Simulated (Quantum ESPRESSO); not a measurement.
# KCrF3: which magnetic order is lowest

A self-consistent run ends on one state, which hangs on the start. Several orders of KCrF3 are started in Quantum ESPRESSO and their energies compared.

Program: Quantum ESPRESSO 7.5. Level of theory: PBE with U = 3.5 eV on Cr d (ortho-atomic projectors); plane waves with GBRV 1.5 PBE potentials, no spin-orbit coupling. Results are calculated unless marked as measured.

## Step 1: Starting point

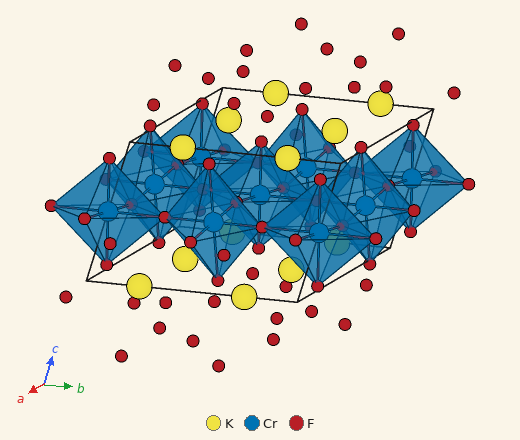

Start, viewed slightly off an axis; potassium yellow, chromium blue, fluorine red. This picture shows the conventional cell, with its axes. Some periodic images of atoms are drawn too.

The cell comes from the Crystallography Open Database.

## Step 2: Start 1: ferro ++

The signs are those of the starting moments on the seeded atoms, the atoms that are given a moment.

pw.in reads:

```
&CONTROL
  calculation = 'scf'
  prefix = 'pwscf'
  outdir = './tmp'
  pseudo_dir = './pseudo'
  disk_io = 'nowf'
/
&SYSTEM
  ibrav = 0
  celldm(1) = 8
  nat = 10
  ntyp = 3
  ecutwfc = 40
  ecutrho = 280
  nbnd = 61
  occupations = 'smearing'
  smearing = 'fd'
  degauss = 0.00367493
  nspin = 2
  starting_magnetization(1) = 0
  starting_magnetization(2) = 0.2143
  starting_magnetization(3) = 0
/
&ELECTRONS
  conv_thr = 2d-08
  electron_maxstep = 150
  mixing_beta = 0.3
/
ATOMIC_SPECIES
K      39.0983 k_pbe_v1.4.uspp.F.UPF
Cr     51.9961 cr_pbe_v1.5.uspp.F.UPF
F      18.9984 f_pbe_v1.4.uspp.F.UPF
CELL_PARAMETERS alat
   0.9420908473870   -1.0128306056215    0.0000000000000
   0.9420908473870    1.0128306056215    0.0000000000000
  -0.9405799644852    0.0000000000000    1.0047336551355
ATOMIC_POSITIONS crystal
K       0.2516000000    0.7484000000    0.0000000000
K       0.7484000000    0.2516000000    0.0000000000
Cr      0.0000000000    0.0000000000    0.5000000000
Cr      0.5000000000    0.5000000000    0.5000000000
F       0.7980000000    0.7980000000    0.0370000000
F       0.2020000000    0.2020000000    0.9630000000
F       0.7305000000    0.2695000000    0.5000000000
F       0.2695000000    0.7305000000    0.5000000000
F       0.2800000000    0.2800000000    0.5580000000
F       0.7200000000    0.7200000000    0.4420000000
K_POINTS automatic
6 6 6 0 0 0
HUBBARD {ortho-atomic}
U Cr-3d 3.5000
```

Launch:

```sh
$ OMP_NUM_THREADS=1 mpirun -n 4 pw.x -nk 4 -in pw.in > pw.out
```

What it wrote:

```text
Program PWSCF v.7.5 starts

     Message from routine setup:
     using ibrav=0 with symmetry is DISCOURAGED, use correct ibrav instead

     K-points division:     npool     =       4
     Subspace diagonalization in iterative solution of the eigenvalue problem:

     G-vector sticks info
     --------------------
     sticks:   dense  smooth     PW     G-vecs:    dense   smooth      PW
     Sum        2727    1559    507                77649    33571    6225

     Using Slab Decomposition

     bravais-lattice index     =            0
     lattice parameter (alat)  =       8.0000  a.u.
     unit-cell volume          =     981.7039 (a.u.)^3
     number of atoms/cell      =           10
     number of atomic types    =            3
     number of electrons       =        88.00
     number of Kohn-Sham states=           61
     kinetic-energy cutoff     =      40.0000  Ry
     charge density cutoff     =     280.0000  Ry
     scf convergence threshold =      2.0E-08
     mixing beta               =       0.3000
     number of iterations used =            8  plain     mixing
     Exchange-correlation=  SLA  PW   PBX  PBC
                           (   1   4   3   4   0   0   0)
     Hubbard projectors: ortho-atomic
     Hubbard parameters of DFT+U (Dudarev formulation) in eV:
     U(Cr-3d) =  3.5000

     Internal variables: lda_plus_u =T, lda_plus_u_kind = 0

     Internal variables: orbital_resolved =F, hub_pot_fix =F, apply_U = F

     celldm(1)=   8.000000  celldm(2)=   0.000000  celldm(3)=   0.000000
     celldm(4)=   0.000000  celldm(5)=   0.000000  celldm(6)=   0.000000

     crystal axes: (cart. coord. in units of alat)
               a(1) = (   0.942091  -1.012831   0.000000 )
               a(2) = (   0.942091   1.012831   0.000000 )
               a(3) = (  -0.940580   0.000000   1.004734 )

     reciprocal axes: (cart. coord. in units 2 pi/alat)
               b(1) = (  0.530734 -0.493666  0.496846 )
               b(2) = (  0.530734  0.493666  0.496846 )
               b(3) = ( -0.000000  0.000000  0.995289 )

     PseudoPot. # 1 for K  read from file:
     k_pbe_v1.4.uspp.F.UPF
     Pseudo is Ultrasoft + core correction, Zval =  9.0
     Generated by new atomic code, or converted to UPF format
     Using radial grid of  841 points,  6 beta functions with:
                l(1) =   0
                l(2) =   0
                l(3) =   1
                l(4) =   1
                l(5) =   2
                l(6) =   2
     Q(r) pseudized with  6 coefficients,  rinner =    1.500   1.500   1.500
                                                       1.500   1.500

     PseudoPot. # 2 for Cr read from file:
     cr_pbe_v1.5.uspp.F.UPF
     Pseudo is Ultrasoft + core correction, Zval = 14.0
     Generated by new atomic code, or converted to UPF format
     Using radial grid of  857 points,  6 beta functions with:
                l(1) =   0
                l(2) =   0
                l(3) =   1
                l(4) =   1
                l(5) =   2
                l(6) =   2
     Q(r) pseudized with  8 coefficients,  rinner =    0.950   0.950   0.950
                                                       0.950   0.950

     PseudoPot. # 3 for F  read from file:
     f_pbe_v1.4.uspp.F.UPF
     Pseudo is Ultrasoft, Zval =  7.0
     Generated by new atomic code, or converted to UPF format
     Using radial grid of  799 points,  4 beta functions with:
                l(1) =   0
                l(2) =   0
                l(3) =   1
                l(4) =   1
     Q(r) pseudized with  8 coefficients,  rinner =    0.950   0.950   0.950

     atomic species   valence    mass     pseudopotential
     K                 9.00    39.09830     K ( 1.00)
     Cr               14.00    51.99610     Cr( 1.00)
     F                 7.00    18.99840     F ( 1.00)

     Starting magnetic structure
     atomic species   magnetization
     K               0.000
     Cr              0.214
     F               0.000

      4 Sym. Ops., with inversion, found

   Cartesian axes

     site n.     atom                  positions (alat units)
         1        K      tau(   1) = (   0.9420908   0.5031742   0.0000000  )
         2        K      tau(   2) = (   0.9420908  -0.5031742   0.0000000  )
         3        Cr     tau(   3) = (  -0.4702900   0.0000000   0.5023668  )
         4        Cr     tau(   4) = (   0.4718009   0.0000000   0.5023668  )
         5        F      tau(   5) = (   1.4687755  -0.0000000   0.0371751  )
         6        F      tau(   6) = (  -0.5251738   0.0000000   0.9675585  )
         7        F      tau(   7) = (   0.4718009  -0.4669149   0.5023668  )
         8        F      tau(   8) = (   0.4718009   0.4669149   0.5023668  )
         9        F      tau(   9) = (   0.0027273  -0.0000000   0.5606414  )
        10        F      tau(  10) = (   0.9408745   0.0000000   0.4440923  )

     number of k points=    68  Fermi-Dirac smearing, width (Ry)=  0.0037
                       cart. coord. in units 2pi/alat
        k(    1) = (   0.0000000   0.0000000   0.0000000), wk =   0.0046296
        k(    2) = (   0.0000000   0.0000000   0.1658814), wk =   0.0092593
        k(    3) = (   0.0000000   0.0000000   0.3317629), wk =   0.0092593
        k(    4) = (   0.0000000   0.0000000  -0.4976443), wk =   0.0046296
        k(    5) = (   0.0884557   0.0822777   0.0828077), wk =   0.0185185
        [... 63 further k-points ...]

     Dense  grid:    77649 G-vectors     FFT dimensions: (  60,  60,  60)

     Smooth grid:    33571 G-vectors     FFT dimensions: (  45,  45,  45)

     Check: negative core charge=   -0.000004
     Generating pointlists ...
     new r_m :   0.2717 (alat units)  2.1732 (a.u.) for type    1
     new r_m :   0.1926 (alat units)  1.5408 (a.u.) for type    2
     new r_m :   0.1926 (alat units)  1.5408 (a.u.) for type    3

     Initial potential from superposition of free atoms

     starting charge      84.9931, renormalised to      88.0000

     negative rho (up, down):  1.836E-03 1.185E-03

     STARTING HUBBARD OCCUPATIONS:

     =================== HUBBARD OCCUPATIONS ===================
     ------------------------ ATOM    3 ------------------------
     Tr[ns(  3)] (up, down, total) =   3.40000  0.00000  3.40000
     Atomic magnetic moment for atom   3 =   3.40000
     [... lines left out ...]
     ------------------------ ATOM    4 ------------------------
     Tr[ns(  4)] (up, down, total) =   3.40000  0.00000  3.40000
     Atomic magnetic moment for atom   4 =   3.40000
     [... lines left out ...]
     Number of occupied Hubbard levels =    6.8000

     Atomic wfc used for Hubbard projectors are orthogonalized

     Starting wfcs are   60 randomized atomic wfcs +    1 random wfcs

     Self-consistent Calculation

     iteration #  1     ecut=    40.00 Ry     beta= 0.30
     Davidson diagonalization with overlap
     ethr =  1.00E-02,  avg # of iterations =  8.2

     =================== HUBBARD OCCUPATIONS ===================
     ------------------------ ATOM    3 ------------------------
     Tr[ns(  3)] (up, down, total) =   4.11206  0.20261  4.31467
     Atomic magnetic moment for atom   3 =   3.90945
     [... lines left out ...]
     ------------------------ ATOM    4 ------------------------
     Tr[ns(  4)] (up, down, total) =   4.07495  0.20919  4.28414
     Atomic magnetic moment for atom   4 =   3.86576
     [... lines left out ...]
     Number of occupied Hubbard levels =    8.5988

     Threshold (ethr) on eigenvalues was too large:
     Diagonalizing with lowered threshold

     Davidson diagonalization with overlap
     ethr =  4.49E-04,  avg # of iterations =  2.2

     negative rho (up, down):  9.385E-04 1.929E-03

     total energy              =    -757.35647848 Ry
     estimated scf accuracy    <       0.40986455 Ry

     total magnetization       =     8.00 Bohr mag/cell
     absolute magnetization    =     8.13 Bohr mag/cell

     iteration #  2     ecut=    40.00 Ry     beta= 0.30
     Davidson diagonalization with overlap
     ethr =  4.66E-04,  avg # of iterations =  2.0

     negative rho (up, down):  0.000E+00 2.741E-03

     total energy              =    -757.40031970 Ry
     estimated scf accuracy    <       0.14641130 Ry

     total magnetization       =     8.00 Bohr mag/cell
     absolute magnetization    =     8.09 Bohr mag/cell

     iteration #  3     ecut=    40.00 Ry     beta= 0.30
     Davidson diagonalization with overlap
     ethr =  1.66E-04,  avg # of iterations =  8.9

     negative rho (up, down):  0.000E+00 6.717E-03

     total energy              =    -757.42245583 Ry
     estimated scf accuracy    <       0.03219762 Ry

     total magnetization       =     8.00 Bohr mag/cell
     absolute magnetization    =     8.10 Bohr mag/cell

     [... further iterations left out ...]

     iteration # 10     ecut=    40.00 Ry     beta= 0.30
     Davidson diagonalization with overlap
     ethr =  6.65E-10,  avg # of iterations =  2.5

     negative rho (up, down):  0.000E+00 1.067E-02

     total energy              =    -757.42854401 Ry
     estimated scf accuracy    <       0.00000033 Ry

     total magnetization       =     8.00 Bohr mag/cell
     absolute magnetization    =     8.11 Bohr mag/cell

     iteration # 11     ecut=    40.00 Ry     beta= 0.30
     Davidson diagonalization with overlap
     ethr =  3.77E-10,  avg # of iterations =  2.5

     negative rho (up, down):  0.000E+00 1.067E-02

     total energy              =    -757.42854485 Ry
     estimated scf accuracy    <       0.00000012 Ry

     total magnetization       =     8.00 Bohr mag/cell
     absolute magnetization    =     8.11 Bohr mag/cell

     iteration # 12     ecut=    40.00 Ry     beta= 0.30
     Davidson diagonalization with overlap
     ethr =  1.31E-10,  avg # of iterations =  3.4

     negative rho (up, down):  0.000E+00 1.068E-02

     total energy              =    -757.42854517 Ry
     estimated scf accuracy    <       0.00000004 Ry

     total magnetization       =     8.00 Bohr mag/cell
     absolute magnetization    =     8.11 Bohr mag/cell

     iteration # 13     ecut=    40.00 Ry     beta= 0.30
     Davidson diagonalization with overlap
     ethr =  4.35E-11,  avg # of iterations =  3.8

     negative rho (up, down):  0.000E+00 1.068E-02

     Magnetic moment per site  (integrated on atomic sphere of radius R)
     atom   1 (R=0.272)  charge=  7.5651  magn=  0.0018
     atom   2 (R=0.272)  charge=  7.5651  magn=  0.0018
     atom   3 (R=0.193)  charge= 11.0159  magn=  3.1202
     atom   4 (R=0.193)  charge= 11.0199  magn=  3.1160
     atom   5 (R=0.193)  charge=  6.4767  magn=  0.0273
     atom   6 (R=0.193)  charge=  6.4767  magn=  0.0273
     atom   7 (R=0.193)  charge=  6.4763  magn=  0.0276
     atom   8 (R=0.193)  charge=  6.4763  magn=  0.0276
     atom   9 (R=0.193)  charge=  6.4984  magn=  0.0171
     atom  10 (R=0.193)  charge=  6.4984  magn=  0.0171

     End of self-consistent calculation

     =================== HUBBARD OCCUPATIONS ===================
     ------------------------ ATOM    3 ------------------------
     Tr[ns(  3)] (up, down, total) =   4.10521  0.21852  4.32373
     Atomic magnetic moment for atom   3 =   3.88668
     [... lines left out ...]
     ------------------------ ATOM    4 ------------------------
     Tr[ns(  4)] (up, down, total) =   4.10225  0.22404  4.32629
     Atomic magnetic moment for atom   4 =   3.87821
     [... lines left out ...]
     Number of occupied Hubbard levels =    8.6500

     Number of k-points >= 100: set verbosity='high' to print the bands.

     the Fermi energy is     8.0506 ev

!    total energy              =    -757.42854543 Ry
     estimated scf accuracy    <          4.7E-09 Ry
     smearing contrib. (-TS)   =      -0.00000000 Ry
     internal energy E=F+TS    =    -757.42854543 Ry

     The total energy is F=E-TS. E is the sum of the following terms:
     one-electron contribution =    -420.00432143 Ry
     hartree contribution      =     250.88286199 Ry
     xc contribution           =    -120.18471186 Ry
     ewald contribution        =    -468.22469093 Ry
     Hubbard energy            =       0.10231682 Ry

     total magnetization       =     8.00 Bohr mag/cell
     absolute magnetization    =     8.11 Bohr mag/cell

     convergence has been achieved in  13 iterations

=------------------------------------------------------------------------------=
   JOB DONE.
=------------------------------------------------------------------------------=
```

Run time: 3 min. Hardware: 4 MPI ranks of Intel Xeon Platinum 8559C (Emerald Rapids), shared host; peak memory 1.3 GiB; 12 min of CPU time.

Spin moment in the atom's sphere by atom:

```csv
atom,spin moment in the atom's sphere (μB)
K1,0.00
K2,0.00
Cr3,3.12
Cr4,3.12
F5,0.03
F6,0.03
F7,0.03
F8,0.03
F9,0.02
F10,0.02
```

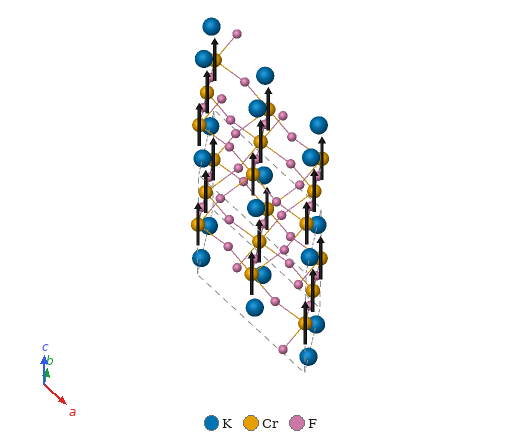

Spin moment in the atom's sphere as arrows, the longest 3.12 μB. Up and down stand for the sign. Arrows give size and sign along the axis of quantisation, drawn up and down the page. 1×1×2 conventional cells are drawn. Some periodic images of atoms are drawn too.

Numbers from this step:

| Item | Value |
| --- | --- |
| smearing term TS | 8.42e-11 eV |
| magnetization | 8 μB |
| absolute magnetization | 8.107 μB |
| final state | ferromagnetic |

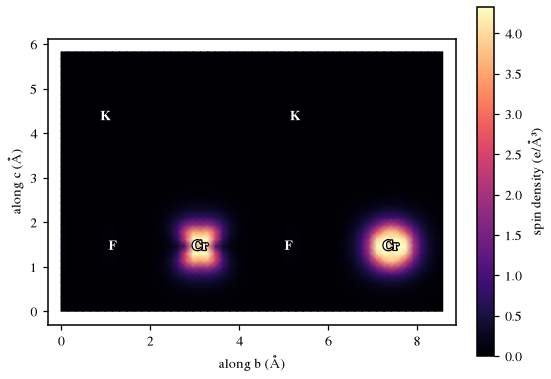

Spin density in the bc plane of the conventional cell at fractional x = 0.000, with atoms of K and Cr and F within 0.2 Å of it. The map starts off the cell's origin, so that atoms lie inside it.

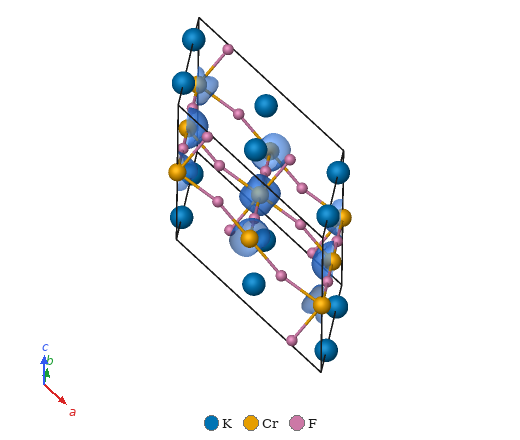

Surface of spin density = 0.41 e/Å³, which holds about 70 % of the integral of its size.

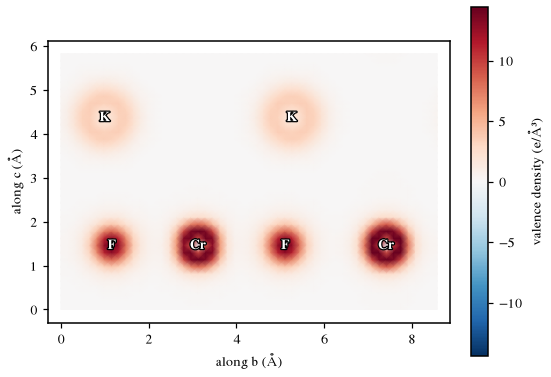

Valence density in the bc plane of the conventional cell at fractional x = 0.000, with atoms of K and Cr and F within 0.2 Å of it. It is the smooth field of the valence electrons, not physical close to the nuclei. The map starts off the cell's origin, so that atoms lie inside it.

(Part 1 of 2 ends here.)

[Logs and program files are shortened in this print: banners, set-up blocks, solver, clock and traceback lines can be left out without a mark of their own.]

[Logs are printed without paths, hosts, clocks, repeated set-up lines and the standing remarks that a program may print on its own settings, such as how far it seeks lower states.]

[Hosts, paths, dates, database ids (printed as entryN), source tags and the programs' standing remarks are cut or masked in the printed files.]

[Where a cell is said to come from a database of computed structures, the database is the Materials Project.]
